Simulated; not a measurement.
## Geometry relaxation of SiH₄SO

The run: geometry relaxation of SiH₄SO. Method and program: RKS PBE0-D4/def2-TZVP.

Figures and captions count atoms from 1; the log counts them from 0 in places.

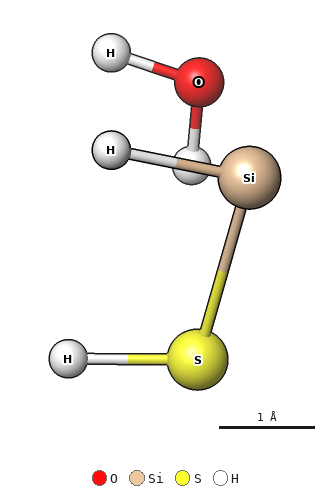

**Figure 1.** The structure as given in the input (ball-and-stick view, seen at an oblique angle).

### The input
```yaml
crystal:
  periodic: [false, false, false]
  atoms:
    - {symbol: O, position_ang: [-1.203762, -0.445075, -1.050490]}
    - {symbol: Si, position_ang: [0.148465, 1.018120, -0.196106]}
    - {symbol: S, position_ang: [1.599960, -0.693410, 0.047804]}
    - {symbol: H, position_ang: [-1.805592, -0.753075, -0.341425]}
    - {symbol: H, position_ang: [-0.480141, -1.128452, -1.063814]}
    - {symbol: H, position_ang: [-0.568154, 0.751509, 1.155533]}
    - {symbol: H, position_ang: [1.133777, -1.274026, 1.191805]}
basis:
  gaussian: {orbitals: def2-TZVP}
hamiltonian: {xc: pbe0, dispersion: d4}
relax: {f_tol: 0.005, max_steps: 200}
```

Machine: 2 threads of Arm Neoverse V1, 95 GiB of memory available, shared host.

Command:
```bash
dft run in.yaml --threads 2 --pin off --events-out ev --progress --plain --max-ram 4352MiB
```

### The program's output
```
Functional definition: PBE0
  name "PBE0"
  cite "Adamo & Barone, J. Chem. Phys. 110, 6158 (1999) doi:10.1063/1.478522"
  cite "Perdew, Burke & Ernzerhof, Phys. Rev. Lett. 77, 3865 (1996) doi:10.1103/PhysRevLett.77.3865"
  parent pbe
  parameter a = 0.25
  parameter kappa = 0.804
  parameter beta = 0.06672455060314922
  exchange = (1 - a)*pbe_x(kappa = kappa, mu = beta*pi^2/3) + a*exact_x
  correlation = pbe_c(beta = beta)
866 factors; their error is unknown
mean field evaluation 1: about -20813.6615 eV, gradient 4.5e1 eV
mean field evaluation 2: about -20809.1139 eV, gradient 6.8e1 eV
mean field evaluation 4: about -20816.9870 eV, gradient 2.3e0 eV
mean field evaluation 8: about -20817.0005 eV, gradient 3.2e-2 eV
mean field evaluation 16: about -20817.0582 eV, gradient 3.0e-5 eV
mean field -20817.05819722 eV, -765.0127784389 hartree, gradient 3.0e-5 eV, S^2 0.000000; 0 other end points of the search recorded, 0 dependent functions left out
the calculation of the forces begins
reference -20817.05822179 eV, -765.0127793419 hartree; 21, 21 occupied and 108, 108 virtual orbitals, 866 factors
relax step   1: F+E_penalty+E_count = -20817.17894291 eV  Δ(F+E_penalty+E_count) = +0.000e0 eV  max|allowed force component| = 7.169e-1 eV/Å  Δτ_max = 0.0000 Å  (27 SCF iters, accepted)
these checks for a lower state are left out or cut short: starts, cluster_reference, orbital_swaps, neighbouring_geometries, increment
866 factors; their error is unknown
mean field -20817.09224734 eV, -765.0140297578 hartree, gradient 1.5e-5 eV, S^2 0.000000; 0 other end points of the search recorded, 0 dependent functions left out
the calculation of the forces begins
reference -20817.09227180 eV, -765.0140306569 hartree; 21, 21 occupied and 108, 108 virtual orbitals, 866 factors
relax step   2: F+E_penalty+E_count = -20817.21281751 eV  Δ(F+E_penalty+E_count) = -3.387e-2 eV  max|allowed force component| = 3.820e-1 eV/Å  Δτ_max = 0.0402 Å  (30 SCF iters, accepted)
these checks for a lower state are left out or cut short: starts, cluster_reference, orbital_swaps, neighbouring_geometries, increment
866 factors; their error is unknown
mean field -20817.10100388 eV, -765.0143515546 hartree, gradient 1.5e-5 eV, S^2 0.000000; 0 other end points of the search recorded, 0 dependent functions left out
the calculation of the forces begins
reference -20817.10102830 eV, -765.0143524522 hartree; 21, 21 occupied and 108, 108 virtual orbitals, 866 factors
relax step   3: F+E_penalty+E_count = -20817.22137951 eV  Δ(F+E_penalty+E_count) = -8.562e-3 eV  max|allowed force component| = 1.621e-1 eV/Å  Δτ_max = 0.0482 Å  (29 SCF iters, accepted)
these checks for a lower state are left out or cut short: starts, cluster_reference, orbital_swaps, neighbouring_geometries, increment
866 factors; their error is unknown
mean field evaluation 32: about -20817.0400 eV, gradient 1.5e0 eV
mean field -20817.10452598 eV, -765.0144809896 hartree, gradient 1.5e-5 eV, S^2 0.000000; 0 other end points of the search recorded, 0 dependent functions left out
the calculation of the forces begins
reference -20817.10455039 eV, -765.0144818867 hartree; 21, 21 occupied and 108, 108 virtual orbitals, 866 factors
relax step   4: F+E_penalty+E_count = -20817.22476647 eV  Δ(F+E_penalty+E_count) = -3.387e-3 eV  max|allowed force component| = 8.503e-2 eV/Å  Δτ_max = 0.0277 Å  (30 SCF iters, accepted)
these checks for a lower state are left out or cut short: starts, cluster_reference, orbital_swaps, neighbouring_geometries, increment
866 factors; their error is unknown
mean field -20817.10531733 eV, -765.0145100710 hartree, gradient 1.5e-5 eV, S^2 0.000000; 0 other end points of the search recorded, 0 dependent functions left out
the calculation of the forces begins
reference -20817.10534178 eV, -765.0145109695 hartree; 21, 21 occupied and 108, 108 virtual orbitals, 866 factors
relax step   5: F+E_penalty+E_count = -20817.22544249 eV  Δ(F+E_penalty+E_count) = -6.760e-4 eV  max|allowed force component| = 5.000e-2 eV/Å  Δτ_max = 0.0161 Å  (30 SCF iters, accepted)
these checks for a lower state are left out or cut short: starts, cluster_reference, orbital_swaps, neighbouring_geometries, increment
866 factors; their error is unknown
mean field -20817.10548838 eV, -765.0145163571 hartree, gradient 1.5e-5 eV, S^2 0.000000; 0 other end points of the search recorded, 0 dependent functions left out
the calculation of the forces begins
reference -20817.10551284 eV, -765.0145172558 hartree; 21, 21 occupied and 108, 108 virtual orbitals, 866 factors
relax step   6: F+E_penalty+E_count = -20817.22559209 eV  Δ(F+E_penalty+E_count) = -1.496e-4 eV  max|allowed force component| = 5.447e-3 eV/Å  Δτ_max = 0.0041 Å  (31 SCF iters, accepted)
these checks for a lower state are left out or cut short: starts, cluster_reference, orbital_swaps, neighbouring_geometries, increment
866 factors; their error is unknown
mean field -20817.10550269 eV, -765.0145168830 hartree, gradient 1.5e-5 eV, S^2 0.000000; 0 other end points of the search recorded, 0 dependent functions left out
the calculation of the forces begins
reference -20817.10552715 eV, -765.0145177817 hartree; 21, 21 occupied and 108, 108 virtual orbitals, 866 factors
relax step   7: F+E_penalty+E_count = -20817.22560486 eV  Δ(F+E_penalty+E_count) = -1.277e-5 eV  max|allowed force component| = 6.645e-3 eV/Å  Δτ_max = 0.0043 Å  (31 SCF iters, accepted)
these checks for a lower state are left out or cut short: starts, cluster_reference, orbital_swaps, neighbouring_geometries, increment
866 factors; their error is unknown
mean field evaluation 64: about -20817.1055 eV, gradient 4.4e-3 eV
mean field -20817.10552373 eV, -765.0145176562 hartree, gradient 1.5e-5 eV, S^2 0.000000; 0 other end points of the search recorded, 0 dependent functions left out
the calculation of the forces begins
reference -20817.10554819 eV, -765.0145185552 hartree; 21, 21 occupied and 108, 108 virtual orbitals, 866 factors
relax step   8: F+E_penalty+E_count = -20817.22561459 eV  Δ(F+E_penalty+E_count) = -9.732e-6 eV  max|allowed force component| = 1.180e-3 eV/Å  Δτ_max = 0.0044 Å  (31 SCF iters, accepted)
```

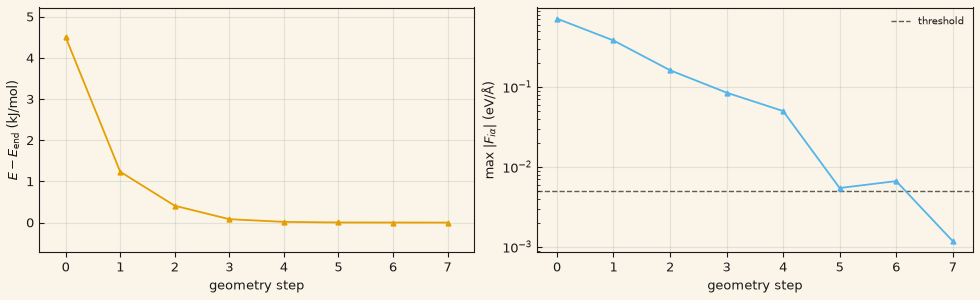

**Figure 2.** Progress of the relaxation, step by step (the first geometry is step 0 here and step 1 in the log).

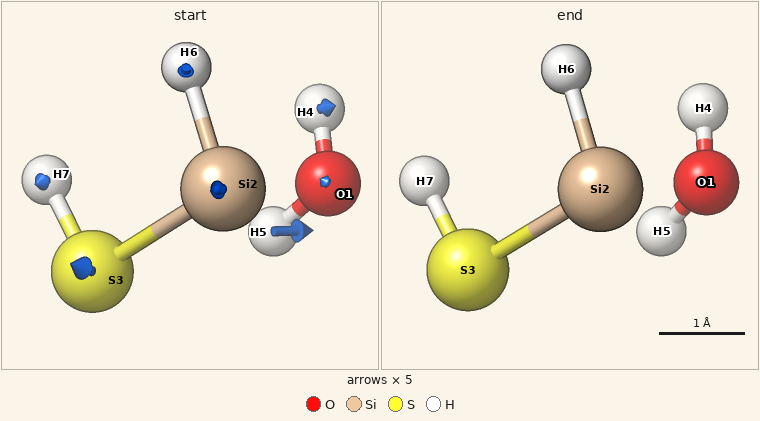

**Figure 3.** Before (left) and after (right) the relaxation, at one scale (ball-and-stick view, seen at a tilt). The blue arrows give the displacements, magnified 5 times. The largest move after the best rigid fit is that of H5, 0.12 Å. By element the largest moves are H 0.12 Å, S 0.08 Å, Si 0.05 Å, O 0.03 Å. Among the contacts that change: Si2–S3 2.257 → 2.206 Å, Si2–H6 1.553 → 1.527 Å, O1–H5 0.995 → 0.972 Å, S3–H7 1.365 → 1.344 Å. Among the angles that change: H4–O1–H5 103.9° → 106.3°. The energy falls by 4.50 kJ/mol in 7 geometry steps. Largest force component: 0.72 eV/Å at the start, 0.0012 eV/Å at the end. (Atoms are counted from 1 in the order of the input.)

```
866 factors; their error is unknown
mean field -20817.10552373 eV, -765.0145176562 hartree, gradient 1.5e-5 eV, S^2 0.000000; 1 other end points of the search recorded, 0 dependent functions left out
the calculation of the forces begins
reference -20817.10554819 eV, -765.0145185552 hartree; 21, 21 occupied and 108, 108 virtual orbitals, 866 factors
Total energy: -20817.22563905 eV, -765.0189318129 hartree
Atom 0 at    -1.195169    -0.437075    -1.027137 Å, force    -0.000681    -0.000272    -0.001039 eV/Å
Atom 1 at     0.165458     0.972876    -0.182511 Å, force     0.000186    -0.000710    -0.000816 eV/Å
Atom 2 at     1.640354    -0.643157     0.099458 Å, force     0.000477     0.001180     0.000921 eV/Å
Atom 3 at    -1.832847    -0.716453    -0.359803 Å, force     0.000837     0.000206     0.000871 eV/Å
Atom 4 at    -0.566535    -1.171122    -1.128585 Å, force    -0.000686     0.000759     0.000120 eV/Å
Atom 5 at    -0.556704     0.718965     1.138513 Å, force     0.000206    -0.000562    -0.000073 eV/Å
Atom 6 at     1.169997    -1.248443     1.203372 Å, force    -0.000339    -0.000601     0.000015 eV/Å
Dipole moment:    -0.607836    -0.550812     0.131320 e Å
```

### Trajectory as extended XYZ (Å, eV, eV/Å), 8 frames, from step=1 to step=8
```
7
Properties=species:S:1:pos:R:3:forces:R:3 step=1 energy=-20817.17894
O    -1.2038   -0.4451   -1.0505    0.2381  -0.7169   0.6628
Si    0.1485    1.0181   -0.1961   -0.0202  -0.4991   0.2877
S     1.6000   -0.6934    0.0478   -0.3722   0.0915   0.4153
H    -1.8056   -0.7531   -0.3414    0.3611   0.3007  -0.5314
H    -0.4801   -1.1285   -1.0638   -0.5381   0.5325  -0.0751
H    -0.5682    0.7515    1.1555    0.1662   0.0503  -0.3114
H     1.1338   -1.2740    1.1918    0.1652   0.2410  -0.4479
7
Properties=species:S:1:pos:R:3:forces:R:3 step=2 energy=-20817.21282
O    -1.2025   -0.4412   -1.0464    0.2291  -0.3820   0.2968
Si    0.1567    0.9895   -0.1848    0.0225  -0.1536   0.0424
S     1.6206   -0.6764    0.0619   -0.2275   0.0671   0.1971
H    -1.8233   -0.7307   -0.3605    0.0750   0.1392  -0.1738
H    -0.5123   -1.1422   -1.0664   -0.2554   0.2644  -0.0929
H    -0.5540    0.7150    1.1466    0.0496   0.0081  -0.0857
H     1.1395   -1.2385    1.1929    0.1067   0.0569  -0.1839
7
Properties=species:S:1:pos:R:3:forces:R:3 step=3 energy=-20817.22138
O    -1.1961   -0.4375   -1.0378    0.0800  -0.0313  -0.0256
Si    0.1569    0.9852   -0.1845    0.0058  -0.0789  -0.0251
S     1.6106   -0.6522    0.0877    0.1621   0.0176  -0.0956
H    -1.8306   -0.7135   -0.3687   -0.1089   0.0166   0.0656
H    -0.5470   -1.1613   -1.0938    0.0047   0.0373  -0.0463
H    -0.5495    0.7070    1.1328   -0.0692   0.0384   0.0759
H     1.1803   -1.2522    1.2077   -0.0747   0.0002   0.0510
7
Properties=species:S:1:pos:R:3:forces:R:3 step=4 energy=-20817.22477
O    -1.1941   -0.4395   -1.0320    0.0514  -0.0183   0.0087
Si    0.1647    0.9748   -0.1786    0.0130   0.0436  -0.0850
S     1.6368   -0.6440    0.0920    0.0150   0.0006  -0.0128
H    -1.8333   -0.7147   -0.3659   -0.0670   0.0147   0.0381
H    -0.5565   -1.1700   -1.1040    0.0190   0.0056  -0.0425
H    -0.5530    0.7143    1.1381   -0.0340  -0.0189   0.0601
H     1.1601   -1.2453    1.1935    0.0026  -0.0274   0.0334
7
Properties=species:S:1:pos:R:3:forces:R:3 step=5 energy=-20817.22544
O    -1.1932   -0.4405   -1.0278   -0.0010   0.0500  -0.0155
Si    0.1652    0.9752   -0.1817   -0.0054  -0.0216   0.0006
S     1.6414   -0.6412    0.0974   -0.0022   0.0040   0.0013
H    -1.8389   -0.7092   -0.3638    0.0196  -0.0246  -0.0044
H    -0.5625   -1.1740   -1.1184   -0.0146  -0.0171   0.0186
H    -0.5568    0.7141    1.1381    0.0010   0.0069   0.0016
H     1.1693   -1.2487    1.1995    0.0026   0.0024  -0.0021
7
Properties=species:S:1:pos:R:3:forces:R:3 step=6 energy=-20817.22559
O    -1.1937   -0.4381   -1.0280    0.0003   0.0036  -0.0022
Si    0.1656    0.9739   -0.1815   -0.0051  -0.0054  -0.0023
S     1.6413   -0.6418    0.0980    0.0005  -0.0008   0.0029
H    -1.8368   -0.7125   -0.3638    0.0009  -0.0002   0.0014
H    -0.5655   -1.1736   -1.1211    0.0004   0.0006  -0.0011
H    -0.5571    0.7162    1.1385    0.0018   0.0018   0.0019
H     1.1707   -1.2485    1.2011    0.0012   0.0005  -0.0006
7
Properties=species:S:1:pos:R:3:forces:R:3 step=7 energy=-20817.22560
O    -1.1947   -0.4380   -1.0277    0.0019   0.0066   0.0001
Si    0.1651    0.9733   -0.1824   -0.0005   0.0010  -0.0014
S     1.6406   -0.6422    0.0989   -0.0002  -0.0012   0.0002
H    -1.8343   -0.7150   -0.3613   -0.0004  -0.0024   0.0019
H    -0.5650   -1.1718   -1.1245   -0.0006  -0.0029  -0.0007
H    -0.5563    0.7186    1.1390   -0.0013  -0.0014  -0.0012
H     1.1691   -1.2493    1.2014    0.0011   0.0003   0.0011
7
Properties=species:S:1:pos:R:3:forces:R:3 step=8 energy=-20817.22561
O    -1.1952   -0.4371   -1.0271   -0.0007  -0.0003  -0.0010
Si    0.1655    0.9729   -0.1825    0.0002  -0.0007  -0.0008
S     1.6404   -0.6432    0.0995    0.0005   0.0012   0.0009
H    -1.8328   -0.7165   -0.3598    0.0008   0.0002   0.0009
H    -0.5665   -1.1711   -1.1286   -0.0007   0.0008   0.0001
H    -0.5567    0.7190    1.1385    0.0002  -0.0006  -0.0001
H     1.1700   -1.2484    1.2034   -0.0003  -0.0006   0.0000
```

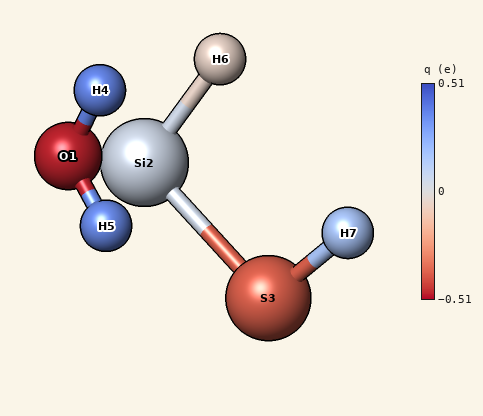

**Figure 4.** Mulliken charges, as the colour of each atom (ball-and-stick view, seen at an oblique angle; atoms are numbered from 1 in the order of the input). By element: O −0.48, Si +0.05, S −0.38 and H −0.06 to +0.36 e.

### Results in brief

- outcome: converged
- total energy: −20817.2256 eV
- mean-field energy: −20817.1055 eV
- dispersion energy: −0.1201 eV
- SCF solution under orbital rotations: stable
- largest force (length of the vector) at the end: 0.002 eV/Å
- dipole moment: 3.99 D
- wall time: 22 s (CPU time 40 s)
- peak memory: 0.22 GiB
